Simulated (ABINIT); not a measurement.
# NiI2: hubbard response calculation (part 1 of 3)

NiI2 (R-3m, 3 atoms in the cell), computed with Kohn-Sham DFT of a periodic cell, LDA, DFT+U, JTH PAW LDA v2.0, spin-polarised (ABINIT 10.8.3).

The structure derives from an entry of the Crystallography Open Database.

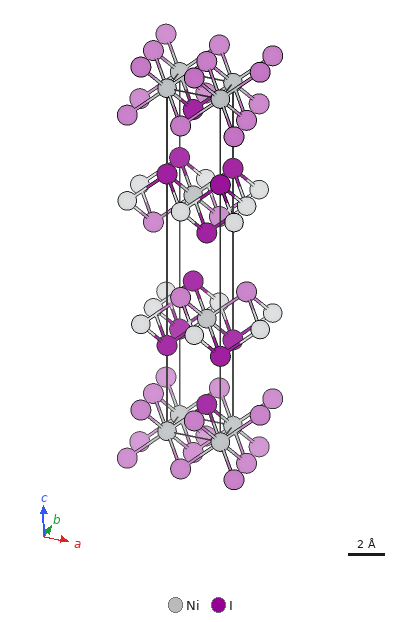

The structure as given in the input (ball-and-stick view of the cell 3 times as large as that of the calculation, set on its symmetry axes, seen slightly off an axis; neighbours outside the cell are drawn fainter). An atom can appear more than once, as a periodic image. Near neighbours in the periodic cell (some may lie outside the picture): Ni has 6 I at 2.78 Å; I has 3 Ni at 2.78 Å.

Input file
```
# Datasets
ndtset 2

# Pseudopotentials
pp_dirpath "./"
pseudos "Ni.LDA_PW-JTH.xml, I.LDA_PW-JTH.xml"

# Structure
acell 3*1.0
rprim
     3.6774070385     2.1231519435    12.3676275770
    -3.6774070385     2.1231519435    12.3676275770
     0.0000000000    -4.2463038872    12.3676275770
ntypat 2
znucl 28 53
natom 3
typat 1 2 2
xred
            0.0            0.0            0.0
            3/4            3/4            3/4
            1/4            1/4            1/4

# Plane-wave basis
ecut 1115.666836 eV
pawecutdg 63.0

# k points
kptopt 2
ngkpt 4 4 4
nshiftk 1
shiftk 0.0 0.0 0.0

# Exchange and correlation
ixc 7

# Bands and occupations
nband 21
occopt 3
tsmear 0.05 eV

# Spin
nsppol 2
spinat
     0.0000000000     0.0000000000     1.0000000000
     0.0000000000     0.0000000000     0.0000000000
     0.0000000000     0.0000000000     0.0000000000
nsym 1

# DFT+U
usepawu 1
lpawu 2 -1
upawu 0.0 0.0 eV
jpawu 0.0 0.0 eV
dmatpuopt 3

# SCF cycle
nstep 120
tolvrs 1.0e-9

# Output
prteig 0
prtebands 0
prtden 0
prtwf 0

# Linear response
irdwfk 1
macro_uj 1
pawujat 1
pawujv1 -0.1 eV
pawujv2 0.1 eV
```

File gs.abi
```
# Pseudopotentials
pp_dirpath "./"
pseudos "Ni.LDA_PW-JTH.xml, I.LDA_PW-JTH.xml"

# Structure
acell 3*1.0
rprim
     3.6774070385     2.1231519435    12.3676275770
    -3.6774070385     2.1231519435    12.3676275770
     0.0000000000    -4.2463038872    12.3676275770
ntypat 2
znucl 28 53
natom 3
typat 1 2 2
xred
            0.0            0.0            0.0
            3/4            3/4            3/4
            1/4            1/4            1/4

# Plane-wave basis
ecut 1115.666836 eV
pawecutdg 63.0

# k points
kptopt 2
ngkpt 4 4 4
nshiftk 1
shiftk 0.0 0.0 0.0

# Exchange and correlation
ixc 7

# Bands and occupations
nband 21
occopt 3
tsmear 0.05 eV

# Spin
nsppol 2
spinat
     0.0000000000     0.0000000000     1.0000000000
     0.0000000000     0.0000000000     0.0000000000
     0.0000000000     0.0000000000     0.0000000000
nsym 1

# DFT+U
usepawu 1
lpawu 2 -1
upawu 0.0 0.0 eV
jpawu 0.0 0.0 eV
dmatpuopt 3

# SCF cycle
nstep 120
tolvrs 1.0e-9

# Output
prteig 0
prtebands 0
prtden 0
```

Hardware: 1 thread of Intel Xeon (Granite Rapids), 128 GiB of memory available, shared host.

Run as:
```bash
abinit gs.abi > log 2>&1
ln -s gso_WFK runi_DS1_WFK
ln -s gso_WFK runi_DS2_WFK
abinit run.abi > log 2>&1
lruj runo_DS1_LRUJ.nc runo_DS2_LRUJ.nc > lruj.log 2>&1
```

The program's output
```
.Version 10.8.3 of ABINIT
 DATASET    1 : space group P1 (#  1); Bravais aP (primitive triclinic)
================================================================================
 Values of the parameters that define the memory need for DATASET  1.
     intxc =       0    ionmov =       0      iscf =      17    lmnmax =      18
     lnmax =       6     mgfft =      80  mpssoang =       3    mqgrid =    3001
     natom =       3  nloc_mem =       2    nspden =       2   nspinor =       1
    nsppol =       2      nsym =       1    n1xccc =       1    ntypat =       2
    occopt =       3   xclevel =       1
       mpw =        7292          nfft =      512000          nkpt =          36
 PAW method is used; the additional fine FFT grid is defined by:
   mgfftf=        96    nfftf =    884736
================================================================================
================================================================================

 DATASET    2 : space group P1 (#  1); Bravais aP (primitive triclinic)
================================================================================
 Values of the parameters that define the memory need for DATASET  2.
     intxc =       0    ionmov =       0      iscf =      17    lmnmax =      18
     lnmax =       6     mgfft =      80  mpssoang =       3    mqgrid =    3001
     natom =       3  nloc_mem =       2    nspden =       2   nspinor =       1
    nsppol =       2      nsym =       1    n1xccc =       1    ntypat =       2
    occopt =       3   xclevel =       1
       mpw =        7292          nfft =      512000          nkpt =          36
 PAW method is used; the additional fine FFT grid is defined by:
   mgfftf=        96    nfftf =    884736
================================================================================
================================================================================

--------------------------------------------------------------------------------
------------- Echo of variables that govern the present computation ------------
--------------------------------------------------------------------------------
 -outvars: echo values of preprocessed input variables --------
            acell      1.0000000000E+00  1.0000000000E+00  1.0000000000E+00 Bohr
              amu      5.86900000E+01  1.26904470E+02
         atvshift1      -0.00367   -0.00367   -0.00367   -0.00367   -0.00367
                        -0.00367   -0.00367   -0.00367   -0.00367   -0.00367
                         0.00000    0.00000    0.00000    0.00000    0.00000
                         0.00000    0.00000    0.00000    0.00000    0.00000
                         0.00000    0.00000    0.00000    0.00000    0.00000
                         0.00000    0.00000    0.00000    0.00000    0.00000
         atvshift2       0.00367    0.00367    0.00367    0.00367    0.00367
                         0.00367    0.00367    0.00367    0.00367    0.00367
                         0.00000    0.00000    0.00000    0.00000    0.00000
                         0.00000    0.00000    0.00000    0.00000    0.00000
                         0.00000    0.00000    0.00000    0.00000    0.00000
                         0.00000    0.00000    0.00000    0.00000    0.00000
           diemix      4.50000000E-01
        dmatpuopt           3
             ecut      4.10000000E+01 Hartree
           irdwfk           1
              ixc           7
           jdtset        1    2
           kptopt           2
         kptrlatt        4    0    0      0    4    0      0    0    4
          kptrlen      2.94192563E+01
            lpawu           2      -1
         macro_uj        1
            natom           3
            nband          21
        natvshift        5
           ndtset           2
            ngfft          80      80      80
          ngfftdg          96      96      96
             nkpt          36
           nspden           2
           nsppol           2
            nstep         120
             nsym           1
           ntypat           2
           occopt           3
        pawecutdg      6.30000000E+01 Hartree
           pawujv1    -3.6749322176E-03 Hartree
           pawujv2     3.6749322176E-03 Hartree
           prtden           0
        prtebands           0
           prteig           0
            prtwf           0
            rprim      3.6774070385E+00  2.1231519435E+00  1.2367627577E+01
                      -3.6774070385E+00  2.1231519435E+00  1.2367627577E+01
                       0.0000000000E+00 -4.2463038872E+00  1.2367627577E+01
          spgroup           1
           spinat      0.0000000000E+00  0.0000000000E+00  1.0000000000E+00
                       0.0000000000E+00  0.0000000000E+00  0.0000000000E+00
                       0.0000000000E+00  0.0000000000E+00  0.0000000000E+00
           tolvrs      1.00000000E-09
           tsmear      1.83746611E-03 Hartree
            typat      1  2  2
          usepawu           1
           useylm           1
           xangst      0.0000000000E+00  0.0000000000E+00  0.0000000000E+00
                       0.0000000000E+00 -7.9376588149E-11  1.4725499990E+01
                       0.0000000000E+00 -2.6458800348E-11  4.9084999967E+00
            xcart      0.0000000000E+00  0.0000000000E+00  0.0000000000E+00
                       0.0000000000E+00 -1.5000001241E-10  2.7827162048E+01
                       0.0000000000E+00 -4.9999886278E-11  9.2757206828E+00
             xred      0.0000000000E+00  0.0000000000E+00  0.0000000000E+00
                       7.5000000000E-01  7.5000000000E-01  7.5000000000E-01
                       2.5000000000E-01  2.5000000000E-01  2.5000000000E-01
            znucl       28.00000   53.00000

================================================================================

 chkinp: Checking input parameters for consistency, jdtset=   1.

 chkinp: Checking input parameters for consistency, jdtset=   2.

================================================================================
== DATASET  1 ==================================================================

--- !DatasetInfo
iteration_state: {dtset: 1, }
dimensions: {natom: 3, nkpt: 36, mband: 21, nsppol: 2, nspinor: 1, nspden: 2, mpw: 7292, }
cutoff_energies: {ecut:  41.0, pawecutdg:  63.0, }
electrons: {nelect:   3.20000000E+01, charge:   0.00000000E+00, occopt:   3.00000000E+00, tsmear:   1.83746611E-03, }
meta: {optdriver: 0, ionmov: 0, optcell: 0, iscf: 17, paral_kgb: 0, }
...

 Exchange-correlation functional for the present dataset will be:
  LDA: Perdew-Wang 92 LSD fit to Ceperley-Alder data - ixc=7
  J.P.Perdew and Y.Wang, PRB 45, 13244 (1992)

 Real(R)+Recip(G) space primitive vectors, cartesian coordinates (Bohr,Bohr^-1):
 R(1)=  3.6774070  2.1231519 12.3676276  G(1)=  0.1359654  0.0784996  0.0269521
 R(2)= -3.6774070  2.1231519 12.3676276  G(2)= -0.1359654  0.0784996  0.0269521
 R(3)=  0.0000000 -4.2463039 12.3676276  G(3)=  0.0000000 -0.1569993  0.0269521
 Unit cell volume ucvol=  5.7937590E+02 bohr^3
 Angles (23,13,12)=  3.26669154E+01  3.26669154E+01  3.26669154E+01 degrees

 Coarse grid specifications (used for wave-functions):

 getcut: wavevector=  0.0000  0.0000  0.0000  ngfft=  80  80  80
         ecut(hartree)=     41.000   => boxcut(ratio)=   2.12284

 Fine grid specifications (used for densities):

 getcut: wavevector=  0.0000  0.0000  0.0000  ngfft=  96  96  96
         ecut(hartree)=     63.000   => boxcut(ratio)=   2.05506

--- Pseudopotential description ------------------------------------------------
- pspini: atom type   1  psp file is ./Ni.LDA_PW-JTH.xml
 Pseudopotential format is: paw10
 basis_size (lnmax)=  6 (lmn_size= 18), orbitals=   0   0   1   1   2   2
 Spheres core radius: rc_sph= 1.81432190
 Shapefunction is SIN type: shapef(r)=[sin(pi*r/rshp)/(pi*r/rshp)]**2
 Radius for shape functions =  1.60094920
 Compensation charge density is not taken into account in XC energy/potential

- pspini: atom type   2  psp file is ./I.LDA_PW-JTH.xml
 Pseudopotential format is: paw10
 basis_size (lnmax)=  4 (lmn_size=  8), orbitals=   0   0   1   1
 Spheres core radius: rc_sph= 2.30022271
 Shapefunction is SIN type: shapef(r)=[sin(pi*r/rshp)/(pi*r/rshp)]**2
 Radius for shape functions =  2.10879093
 Compensation charge density is not taken into account in XC energy/potential

   5.94419605E+03                                ecore*ucvol(ha*bohr**3)
--------------------------------------------------------------------------------

-inwffil : will read wavefunctions from disk file runi_DS1_WFK

 ******************************************
 DFT+U Method used: FLL
 ******************************************

================================================================================

--- !BeginCycle
iteration_state: {dtset: 1, }
solver: {iscf: 17, nstep: 120, nline: 4, wfoptalg: 10, }
tolerances: {tolvrs: 1.00E-09, }
...

     iter   Etot(hartree)      deltaE(h)  residm     nres2   difmagsph maxmagsph
 ETOT  1  -194.59324659510    -1.946E+02 1.297E-05 3.305E-01 9.288E-01 9.288E-01
 ETOT  2  -194.59353775818    -2.912E-04 3.798E-06 1.785E+00 1.017E-01 1.031E+00
 ETOT  3  -194.59316443995     3.733E-04 5.722E-05 9.187E-03 7.687E-02 9.537E-01
 ETOT  4  -194.59318014935    -1.571E-05 1.942E-06 8.744E-03 5.628E-04 9.534E-01
 ETOT  5  -194.59317843970     1.710E-06 2.491E-06 7.877E-04 2.611E-03 9.560E-01
 ETOT  6  -194.59317846537    -2.567E-08 1.265E-06 4.511E-05 9.871E-04 9.570E-01
 ETOT  7  -194.59317850883    -4.346E-08 1.357E-06 3.235E-05 1.827E-04 9.568E-01
 ETOT  8  -194.59317855528    -4.645E-08 8.238E-07 1.507E-05 1.165E-04 9.567E-01
 ETOT  9  -194.59317858894    -3.365E-08 1.022E-06 6.538E-06 1.714E-04 9.565E-01
 ETOT 10  -194.59317860846    -1.953E-08 5.746E-07 3.072E-06 4.638E-05 9.565E-01
 ETOT 11  -194.59317861986    -1.140E-08 6.750E-07 1.090E-06 2.220E-05 9.566E-01
 ETOT 12  -194.59317862318    -3.317E-09 4.134E-07 1.712E-07 8.241E-05 9.566E-01
 ETOT 13  -194.59317862328    -9.857E-11 4.490E-07 5.221E-08 2.645E-06 9.566E-01
 ETOT 14  -194.59317862329    -1.390E-11 2.837E-07 3.709E-09 5.892E-06 9.566E-01
 ETOT 15  -194.59317862330    -5.571E-12 3.006E-07 7.380E-10 3.950E-06 9.566E-01

 At SCF step   15       nres2   =  7.38E-10 < tolvrs=  1.00E-09 =>converged.

 Cartesian components of stress tensor (hartree/bohr^3)
  sigma(1 1)=  1.70119682E-04  sigma(3 2)=  7.62149129E-12
  sigma(2 2)=  1.70119672E-04  sigma(3 1)= -7.03469785E-12
  sigma(3 3)=  2.49008700E-04  sigma(2 1)= -2.93492594E-11

--- !ResultsGS
iteration_state: {dtset: 1, }
comment   : Summary of ground state results
lattice_vectors:
- [  3.6774070,   2.1231519,  12.3676276, ]
- [ -3.6774070,   2.1231519,  12.3676276, ]
- [  0.0000000,  -4.2463039,  12.3676276, ]
lattice_lengths: [  13.07629,   13.07629,   13.07629, ]
lattice_angles: [ 32.667,  32.667,  32.667, ] # degrees, (23, 13, 12)
lattice_volume:   5.7937590E+02
convergence: {deltae: -5.571E-12, res2:  7.380E-10, residm:  3.006E-07, diffor: null, }
etotal    :  -1.94593179E+02
entropy   :   0.00000000E+00
fermie    :  -8.22830106E-02
cartesian_stress_tensor: # hartree/bohr^3
- [  1.70119682E-04,  -2.93492594E-11,  -7.03469785E-12, ]
- [ -2.93492594E-11,   1.70119672E-04,   7.62149129E-12, ]
- [ -7.03469785E-12,   7.62149129E-12,   2.49008700E-04, ]
pressure_GPa:  -5.7788E+00
xred      :
- [  0.0000E+00,   0.0000E+00,   0.0000E+00, Ni]
- [  7.5000E-01,   7.5000E-01,   7.5000E-01,  I]
- [  2.5000E-01,   2.5000E-01,   2.5000E-01,  I]
cartesian_forces: # hartree/bohr
- [  2.22538087E-09,   1.63063521E-08,   7.41889706E-10, ]
- [  3.19282006E-08,  -1.94900816E-08,  -2.19171510E-02, ]
- [ -3.41535815E-08,   3.18372950E-09,   2.19171502E-02, ]
force_length_stats: {min:   1.64742174E-08, max:   2.19171510E-02, mean:   1.46114392E-02, }
...

 Integrated electronic and magnetization densities in atomic spheres:
 ------------------------------------------------------------------------------------------------------------
 Radius=ratsph(iatom), smearing ratsm=  0.0000. Diff(up-dn)=approximate z local magnetic moment.
    Atom    Radius    up_density   dn_density  Total(up+dn)  Diff(up-dn)
    1 Ni   1.81432     8.371472     7.414827     15.786299     0.956644
    2  I   2.30022     2.049718     1.902400      3.952117     0.147318
    3  I   2.30022     2.049718     1.902400      3.952117     0.147318
 ------------------------------------------------------------------------------------------------------------
  Sum:                12.470907    11.219627     23.690533     1.251280
 Total magnetization (from the atomic spheres):                1.251280
 Total magnetization (exact up - dn):                          1.451936

 ---------- DFT+U DATA ---------------------------------------------------

 ====== For Atom     1, occupations for correlated orbitals. lpawu =   2

 Atom   1. Occ. for lpawu and for spin  1 =   4.28940
 Atom   1. Occ. for lpawu and for spin  2 =   3.32789
 => On atom   1,  local Mag. for lpawu is       -0.961510

 == Occupation matrix for correlated orbitals:

 Occupation matrix for spin  1
     0.85240    0.00000    0.00000   -0.00590    0.00000
     0.00000    0.86036    0.00000    0.00000   -0.00590
     0.00000    0.00000    0.86389    0.00000    0.00000
    -0.00590    0.00000    0.00000    0.86036    0.00000
     0.00000   -0.00590    0.00000    0.00000    0.85240

 Occupation matrix for spin  2
     0.71491    0.00000   -0.00000   -0.19387   -0.00000
     0.00000    0.53245    0.00000    0.00000   -0.19387
    -0.00000    0.00000    0.83316   -0.00000    0.00000
    -0.19387    0.00000   -0.00000    0.53245    0.00000
    -0.00000   -0.19387    0.00000    0.00000    0.71491

 ---------- calculate U, (J) start ----------

 All pawujat  ok and equal to   1
 macro_uj=1 and nspden=2: standard determination of Hubbard U-parameter

*********************************************************************
************************  Linear Response U  ************************

 Info printed for perturbed atom:    1

  Perturbations           Occupations
 --------------- -----------------------------
    alpha [eV]     Unscreened      Screened
 --------------- -----------------------------
   0.0000000000   7.6046379991   7.6046379991
  -0.1000000000   7.6270108165   7.6172939975

                    Scalar response functions:
                    Chi0 [eV^-1]:     -0.49717
                    Chi [eV^-1]:      -0.12656

 The scalar U from the two-point regression scheme is   5.89002 eV.
*********************************************************************
*********************************************************************
Note: For more reliable linear regressions of the response
matrices, it is advised that you have more than two points.
See the LRUJ protocol for more information.

 URES      ii    nat       r_max    U(J)[eV]   U_ASA[eV]   U_inf[eV]
 URES       1      1     0.00000     1.47251     1.18418     1.14558
 URES       2      8    22.64880     5.16286     4.15194     4.01659
 URES       3     27    22.64880     5.67215     4.56150     4.41281
 URES       4     64    45.29760     5.79801     4.66272     4.51073
 URES       5    125    45.29760     5.84291     4.69882     4.54565
 URES       6    216    67.94640     5.86275     4.71479     4.56109

 ---------- calculate U, (J) end --------------
```
